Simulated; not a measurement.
# Relaxation around Sn on the Ca site in CaF₂

Sn on the Ca site in CaF₂, a crystal with space group Fm3̄m: neutral, in a supercell of 81 atoms. The atoms were relaxed with PBEsol.

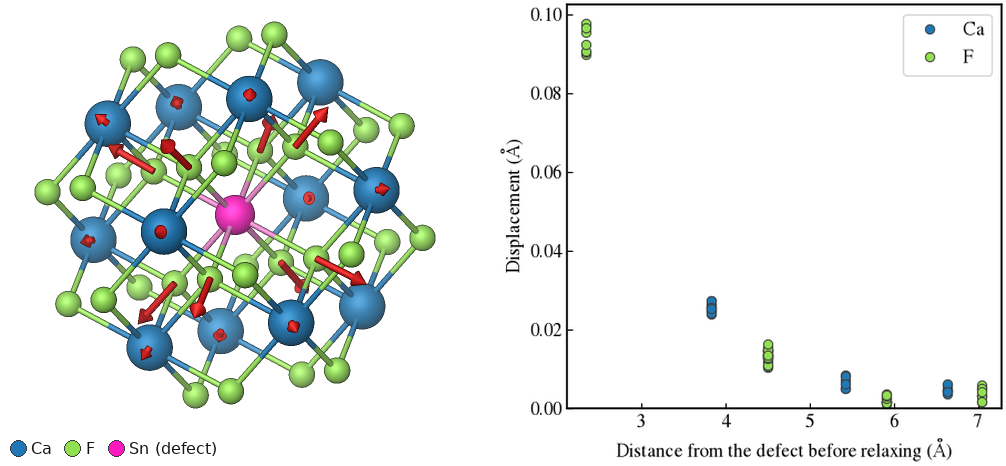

Left: the surroundings of the defect before relaxing, with arrows 15 times as long as the displacements. Right: how far each other atom moves.

The nearest neighbours of the Sn atom are eight F. Their distance from it grows from 2.35 to 2.44 Å on average. The largest displacement of another atom is 0.10 Å; beyond 5.7 Å, half the shortest distance between a defect and its periodic image, no atom moves by more than 0.01 Å.

Run time: 38 s on 8 threads of Intel Xeon Platinum 8259CL at 2.50GHz (Skylake/Cascade Lake), shared host (relaxation of atoms, PBEsol, Ca26SnF54, 81 atoms, k-mesh 1×1×1, cutoff 420 eV).
